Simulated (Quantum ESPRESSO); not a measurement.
# The states of the two spins in TiAu, part 2 of 2

Aim: the densities of states of TiAu in the lowest state of several starts.

Quantum ESPRESSO 7.5; PBE; plane waves with GBRV 1.5 PBE potentials, no spin-orbit coupling.

So far, absolute magnetization (μB): step 2 (the magnetic state) 4.04.

### 3. Projected density of states

Level of this step: PBE; plane waves with GBRV 1.5 PBE potentials, no spin-orbit coupling, projections on orthogonalised atomic orbitals (Quantum ESPRESSO).

projwfc.in

```
&PROJWFC
  prefix = 'pwscf'
  outdir = './tmp'
  filpdos = 'pdos'
  ngauss = 0
  degauss = 0.01
  DeltaE = 0.05
  Emin = 6.15
  Emax = 20.15
/
```

On the command line:

```bash
$ OMP_NUM_THREADS=1 mpirun -n 4 projwfc.x -nk 4 -in projwfc.in > projwfc.out
```

The log of the run:

```text
[banner, memory and clock lines left out]
Program PROJWFC v.7.5 starts

     [... lines left out ...]
     IMPORTANT: XC functional enforced from input :
     Exchange-correlation= PBE
                           (   1   4   3   4   0   0   0)
     Any further DFT definition will be discarded
     Please, verify this is what you really want

     G-vector sticks info

     Check: negative core charge=   -0.000003

     negative rho (up, down):  2.232E-03 2.232E-03

     Gaussian broadening (read from input): ngauss,degauss=   0    0.010000

     Calling projwave ....

  Problem Sizes
  natomwfc =           76
  nbnd     =           63
  nkstot   =           96
  npwx     =         3916
  nkb      =          172

     Atomic states used for projection
     (read from pseudopotential files):

     state #   1: atom   1 (Ti1), wfc  1 (l=0 m= 1)
     state #   2: atom   1 (Ti1), wfc  2 (l=1 m= 1)
     state #   3: atom   1 (Ti1), wfc  2 (l=1 m= 2)
     state #   4: atom   1 (Ti1), wfc  2 (l=1 m= 3)
     state #   5: atom   1 (Ti1), wfc  3 (l=0 m= 1)
     state #   6: atom   1 (Ti1), wfc  4 (l=2 m= 1)
     state #   7: atom   1 (Ti1), wfc  4 (l=2 m= 2)
     state #   8: atom   1 (Ti1), wfc  4 (l=2 m= 3)
     state #   9: atom   1 (Ti1), wfc  4 (l=2 m= 4)
     state #  10: atom   1 (Ti1), wfc  4 (l=2 m= 5)
     state #  11: atom   2 (Ti2), wfc  1 (l=0 m= 1)
     state #  12: atom   2 (Ti2), wfc  2 (l=1 m= 1)
     state #  13: atom   2 (Ti2), wfc  2 (l=1 m= 2)
     state #  14: atom   2 (Ti2), wfc  2 (l=1 m= 3)
     state #  15: atom   2 (Ti2), wfc  3 (l=0 m= 1)
     state #  16: atom   2 (Ti2), wfc  4 (l=2 m= 1)
     state #  17: atom   2 (Ti2), wfc  4 (l=2 m= 2)
     state #  18: atom   2 (Ti2), wfc  4 (l=2 m= 3)
     state #  19: atom   2 (Ti2), wfc  4 (l=2 m= 4)
     state #  20: atom   2 (Ti2), wfc  4 (l=2 m= 5)
     state #  21: atom   3 (Ti2), wfc  1 (l=0 m= 1)
     state #  22: atom   3 (Ti2), wfc  2 (l=1 m= 1)
     state #  23: atom   3 (Ti2), wfc  2 (l=1 m= 2)
     state #  24: atom   3 (Ti2), wfc  2 (l=1 m= 3)
     state #  25: atom   3 (Ti2), wfc  3 (l=0 m= 1)
     state #  26: atom   3 (Ti2), wfc  4 (l=2 m= 1)
     state #  27: atom   3 (Ti2), wfc  4 (l=2 m= 2)
     state #  28: atom   3 (Ti2), wfc  4 (l=2 m= 3)
     state #  29: atom   3 (Ti2), wfc  4 (l=2 m= 4)
     state #  30: atom   3 (Ti2), wfc  4 (l=2 m= 5)
     state #  31: atom   4 (Ti1), wfc  1 (l=0 m= 1)
     state #  32: atom   4 (Ti1), wfc  2 (l=1 m= 1)
     state #  33: atom   4 (Ti1), wfc  2 (l=1 m= 2)
     state #  34: atom   4 (Ti1), wfc  2 (l=1 m= 3)
     state #  35: atom   4 (Ti1), wfc  3 (l=0 m= 1)
     state #  36: atom   4 (Ti1), wfc  4 (l=2 m= 1)
     state #  37: atom   4 (Ti1), wfc  4 (l=2 m= 2)
     state #  38: atom   4 (Ti1), wfc  4 (l=2 m= 3)
     state #  39: atom   4 (Ti1), wfc  4 (l=2 m= 4)
     state #  40: atom   4 (Ti1), wfc  4 (l=2 m= 5)
     state #  41: atom   5 (Au ), wfc  1 (l=2 m= 1)
     state #  42: atom   5 (Au ), wfc  1 (l=2 m= 2)
     state #  43: atom   5 (Au ), wfc  1 (l=2 m= 3)
     state #  44: atom   5 (Au ), wfc  1 (l=2 m= 4)
     state #  45: atom   5 (Au ), wfc  1 (l=2 m= 5)
     state #  46: atom   5 (Au ), wfc  2 (l=0 m= 1)
     state #  47: atom   5 (Au ), wfc  3 (l=1 m= 1)
     state #  48: atom   5 (Au ), wfc  3 (l=1 m= 2)
     state #  49: atom   5 (Au ), wfc  3 (l=1 m= 3)
     state #  50: atom   6 (Au ), wfc  1 (l=2 m= 1)
     state #  51: atom   6 (Au ), wfc  1 (l=2 m= 2)
     state #  52: atom   6 (Au ), wfc  1 (l=2 m= 3)
     state #  53: atom   6 (Au ), wfc  1 (l=2 m= 4)
     state #  54: atom   6 (Au ), wfc  1 (l=2 m= 5)
     state #  55: atom   6 (Au ), wfc  2 (l=0 m= 1)
     state #  56: atom   6 (Au ), wfc  3 (l=1 m= 1)
     state #  57: atom   6 (Au ), wfc  3 (l=1 m= 2)
     state #  58: atom   6 (Au ), wfc  3 (l=1 m= 3)
     state #  59: atom   7 (Au ), wfc  1 (l=2 m= 1)
     state #  60: atom   7 (Au ), wfc  1 (l=2 m= 2)
     state #  61: atom   7 (Au ), wfc  1 (l=2 m= 3)
     state #  62: atom   7 (Au ), wfc  1 (l=2 m= 4)
     state #  63: atom   7 (Au ), wfc  1 (l=2 m= 5)
     state #  64: atom   7 (Au ), wfc  2 (l=0 m= 1)
     state #  65: atom   7 (Au ), wfc  3 (l=1 m= 1)
     state #  66: atom   7 (Au ), wfc  3 (l=1 m= 2)
     state #  67: atom   7 (Au ), wfc  3 (l=1 m= 3)
     state #  68: atom   8 (Au ), wfc  1 (l=2 m= 1)
     state #  69: atom   8 (Au ), wfc  1 (l=2 m= 2)
     state #  70: atom   8 (Au ), wfc  1 (l=2 m= 3)
     state #  71: atom   8 (Au ), wfc  1 (l=2 m= 4)
     state #  72: atom   8 (Au ), wfc  1 (l=2 m= 5)
     state #  73: atom   8 (Au ), wfc  2 (l=0 m= 1)
     state #  74: atom   8 (Au ), wfc  3 (l=1 m= 1)
     state #  75: atom   8 (Au ), wfc  3 (l=1 m= 2)
     state #  76: atom   8 (Au ), wfc  3 (l=1 m= 3)

 [... projections of the bands left out ...]

Lowdin Charges:

     Atom #   1: total charge =  10.7015, s =  2.2972, p =  5.9781, d =  2.4261,
                 spin up      =   5.8120, s =  1.1628,
                 spin up      =   5.8120, p =  2.9897, pz=  0.9965, px=  0.9964, py=  0.9968,
                 spin up      =   5.8120, d =  1.6595, dz2=  0.2605, dxz=  0.4308, dyz=  0.2669, dx2-y2=  0.4509, dxy=  0.2504,
                 spin down    =   4.8895, s =  1.1344,
                 spin down    =   4.8895, p =  2.9884, pz=  0.9963, px=  0.9958, py=  0.9963,
                 spin down    =   4.8895, d =  0.7666, dz2=  0.1752, dxz=  0.0788, dyz=  0.2160, dx2-y2=  0.0901, dxy=  0.2065,
                 polarization =   0.9225, s =  0.0283, p =  0.0013, d =  0.8929,
     Atom #   2: total charge =  10.7014, s =  2.2972, p =  5.9781, d =  2.4261,
                 spin up      =   4.8894, s =  1.1344,
                 spin up      =   4.8894, p =  2.9884, pz=  0.9963, px=  0.9958, py=  0.9963,
                 spin up      =   4.8894, d =  0.7666, dz2=  0.1752, dxz=  0.0788, dyz=  0.2160, dx2-y2=  0.0901, dxy=  0.2065,
                 spin down    =   5.8120, s =  1.1628,
                 spin down    =   5.8120, p =  2.9897, pz=  0.9965, px=  0.9964, py=  0.9968,
                 spin down    =   5.8120, d =  1.6595, dz2=  0.2605, dxz=  0.4308, dyz=  0.2669, dx2-y2=  0.4509, dxy=  0.2504,
                 polarization =  -0.9225, s = -0.0283, p = -0.0013, d = -0.8929,
     Atom #   3: total charge =  10.7014, s =  2.2972, p =  5.9781, d =  2.4261,
                 spin up      =   4.8894, s =  1.1344,
                 spin up      =   4.8894, p =  2.9884, pz=  0.9963, px=  0.9958, py=  0.9963,
                 spin up      =   4.8894, d =  0.7666, dz2=  0.1752, dxz=  0.0788, dyz=  0.2160, dx2-y2=  0.0901, dxy=  0.2065,
                 spin down    =   5.8120, s =  1.1628,
                 spin down    =   5.8120, p =  2.9897, pz=  0.9965, px=  0.9964, py=  0.9968,
                 spin down    =   5.8120, d =  1.6595, dz2=  0.2605, dxz=  0.4308, dyz=  0.2669, dx2-y2=  0.4509, dxy=  0.2504,
                 polarization =  -0.9225, s = -0.0283, p = -0.0013, d = -0.8929,
     Atom #   4: total charge =  10.7015, s =  2.2972, p =  5.9781, d =  2.4261,
                 spin up      =   5.8120, s =  1.1628,
                 spin up      =   5.8120, p =  2.9897, pz=  0.9965, px=  0.9964, py=  0.9968,
                 spin up      =   5.8120, d =  1.6595, dz2=  0.2605, dxz=  0.4308, dyz=  0.2669, dx2-y2=  0.4509, dxy=  0.2504,
                 spin down    =   4.8895, s =  1.1344,
                 spin down    =   4.8895, p =  2.9884, pz=  0.9963, px=  0.9958, py=  0.9963,
                 spin down    =   4.8895, d =  0.7666, dz2=  0.1752, dxz=  0.0788, dyz=  0.2160, dx2-y2=  0.0901, dxy=  0.2065,
                 polarization =   0.9225, s =  0.0283, p =  0.0013, d =  0.8929,
     Atom #   5: total charge =  12.2218, s =  0.9028, p =  1.7833, d =  9.5358,
                 spin up      =   6.0966, s =  0.4555,
                 spin up      =   6.0966, p =  0.8811, pz=  0.3277, px=  0.2923, py=  0.2611,
                 spin up      =   6.0966, d =  4.7600, dz2=  0.9543, dxz=  0.9480, dyz=  0.9532, dx2-y2=  0.9466, dxy=  0.9580,
                 spin down    =   6.1253, s =  0.4473,
                 spin down    =   6.1253, p =  0.9022, pz=  0.3267, px=  0.3132, py=  0.2623,
                 spin down    =   6.1253, d =  4.7758, dz2=  0.9535, dxz=  0.9543, dyz=  0.9549, dx2-y2=  0.9574, dxy=  0.9558,
                 polarization =  -0.0287, s =  0.0082, p = -0.0212, d = -0.0158,
     Atom #   6: total charge =  12.2219, s =  0.9028, p =  1.7833, d =  9.5358,
                 spin up      =   6.1253, s =  0.4473,
                 spin up      =   6.1253, p =  0.9022, pz=  0.3267, px=  0.3132, py=  0.2623,
                 spin up      =   6.1253, d =  4.7758, dz2=  0.9535, dxz=  0.9543, dyz=  0.9549, dx2-y2=  0.9574, dxy=  0.9558,
                 spin down    =   6.0966, s =  0.4555,
                 spin down    =   6.0966, p =  0.8811, pz=  0.3277, px=  0.2923, py=  0.2611,
                 spin down    =   6.0966, d =  4.7600, dz2=  0.9542, dxz=  0.9480, dyz=  0.9532, dx2-y2=  0.9466, dxy=  0.9580,
                 polarization =   0.0287, s = -0.0082, p =  0.0212, d =  0.0158,
     Atom #   7: total charge =  12.2219, s =  0.9028, p =  1.7833, d =  9.5358,
                 spin up      =   6.1253, s =  0.4473,
                 spin up      =   6.1253, p =  0.9022, pz=  0.3267, px=  0.3132, py=  0.2623,
                 spin up      =   6.1253, d =  4.7758, dz2=  0.9535, dxz=  0.9543, dyz=  0.9549, dx2-y2=  0.9574, dxy=  0.9558,
                 spin down    =   6.0966, s =  0.4555,
                 spin down    =   6.0966, p =  0.8811, pz=  0.3277, px=  0.2923, py=  0.2611,
                 spin down    =   6.0966, d =  4.7600, dz2=  0.9542, dxz=  0.9480, dyz=  0.9532, dx2-y2=  0.9466, dxy=  0.9580,
                 polarization =   0.0287, s = -0.0082, p =  0.0212, d =  0.0158,
     Atom #   8: total charge =  12.2218, s =  0.9028, p =  1.7833, d =  9.5358,
                 spin up      =   6.0966, s =  0.4555,
                 spin up      =   6.0966, p =  0.8811, pz=  0.3277, px=  0.2923, py=  0.2611,
                 spin up      =   6.0966, d =  4.7600, dz2=  0.9543, dxz=  0.9480, dyz=  0.9532, dx2-y2=  0.9466, dxy=  0.9580,
                 spin down    =   6.1253, s =  0.4473,
                 spin down    =   6.1253, p =  0.9022, pz=  0.3267, px=  0.3132, py=  0.2623,
                 spin down    =   6.1253, d =  4.7758, dz2=  0.9535, dxz=  0.9543, dyz=  0.9549, dx2-y2=  0.9574, dxy=  0.9558,
                 polarization =  -0.0287, s =  0.0082, p = -0.0212, d = -0.0158,
     Spilling Parameter:   0.0033
```

Run time: 4.7 s. Hardware: 4 MPI ranks of Arm Neoverse V2, shared host; peak memory 0.41 GiB; 20 s of CPU time.

The density of states has structure finer than the step of the table below, so its rows give means over 1 eV, whole bins alone (the curve runs from -9.00 to 5.05 eV). Peaks (eV: height): up -6.0: 9.1, -4.4: 8.15, 0.8: 5.38, 2.1: 8.08; down -6.0: 9.1, -4.4: 8.15, 0.8: 5.38, 2.1: 8.08; Ti1 d up -0.5: 1.41, 1.9: 1.98; Ti1 d down 0.8: 1.44, 1.2: 1.19, 2.1: 2.1; Ti2 d up 0.8: 1.44, 1.2: 1.19, 2.1: 2.1.

Gaussian broadening of 0.136 eV on the SCF mesh. Table of density of states by energy, zero at the Fermi level; means over each step; 7 of 8 lines; values in states/eV/cell:

| energy (eV) | up | down | Ti1 d up | Ti1 d down | Ti2 d up | Ti2 d down | Au5 p up |
| --- | --- | --- | --- | --- | --- | --- | --- |
| -8 | 0.403 | 0.403 | 6.4e-4 | 6.1e-4 | 6.1e-4 | 6.4e-4 | 0.0289 |
| -7 | 1.14 | 1.14 | 0.0106 | 0.00876 | 0.00876 | 0.0106 | 0.0661 |
| -6 | 7.38 | 7.38 | 0.0965 | 0.0745 | 0.0745 | 0.0965 | 0.0781 |
| -5 | 6.87 | 6.87 | 0.0784 | 0.0657 | 0.0657 | 0.0784 | 0.0660 |
| -4 | 5.98 | 5.98 | 0.0760 | 0.0638 | 0.0638 | 0.0760 | 0.0841 |
| -3 | 1.61 | 1.61 | 0.0607 | 0.0469 | 0.0469 | 0.0607 | 0.0870 |
| -2 | 0.991 | 0.991 | 0.0842 | 0.0537 | 0.0537 | 0.0842 | 0.0815 |
| -1 | 3.54 | 3.54 | 0.724 | 0.277 | 0.277 | 0.724 | 0.216 |
| 0 | 3.95 | 3.95 | 0.887 | 0.516 | 0.516 | 0.887 | 0.154 |
| 1 | 4.81 | 4.81 | 0.880 | 1.12 | 1.12 | 0.880 | 0.0922 |
| 2 | 5.95 | 5.95 | 1.32 | 1.32 | 1.32 | 1.32 | 0.0665 |
| 3 | 2.39 | 2.39 | 0.247 | 0.649 | 0.649 | 0.247 | 0.0755 |
| 4 | 1.46 | 1.46 | 0.133 | 0.255 | 0.255 | 0.133 | 0.0782 |

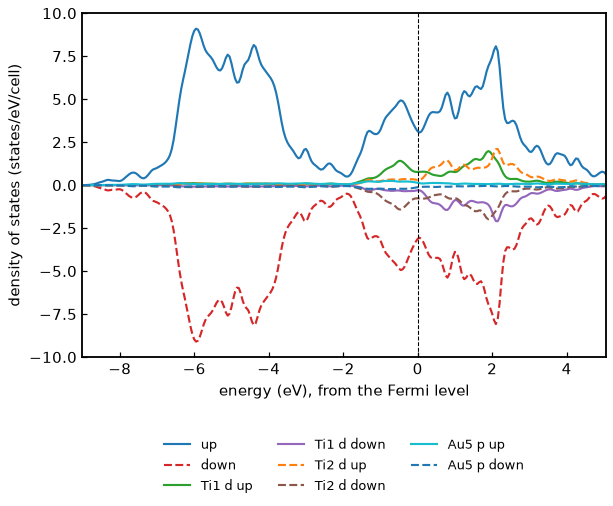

Density of states, plotted against energy. Down spins are drawn negative.

### 4. Outcome

| Property | Result |
| --- | --- |
| state | antiferromagnetic |
| largest moment in a sphere | 0.780 μB |

In words: The most distinct maxima of the density of states (up) lie at -5.95, -4.40, -0.45, 0.80 and 2.10 eV, the highest at -5.95 eV. These are Kohn–Sham states without spin–orbit coupling, on the mesh of the self-consistent run. The moments are opposed on like sites, so the totals of the two spins are equal and the projections on single atoms show the splitting. Energies are free energies at an electronic temperature of 1160 K, which lowers moments and differences where the moments are itinerant.

[Logs and program files are shortened in this print: banners, set-up blocks, solver, clock and traceback lines can be left out without a mark of their own.]

[Logs are printed without paths, hosts, clocks, repeated set-up lines and the standing remarks that a program may print on its own settings, such as how far it seeks lower states.]

[Hosts, paths, dates, database ids (printed as entryN), source tags and the programs' standing remarks are cut or masked in the printed files.]

[Where a cell is said to come from a database of computed structures, the database is the Materials Project.]
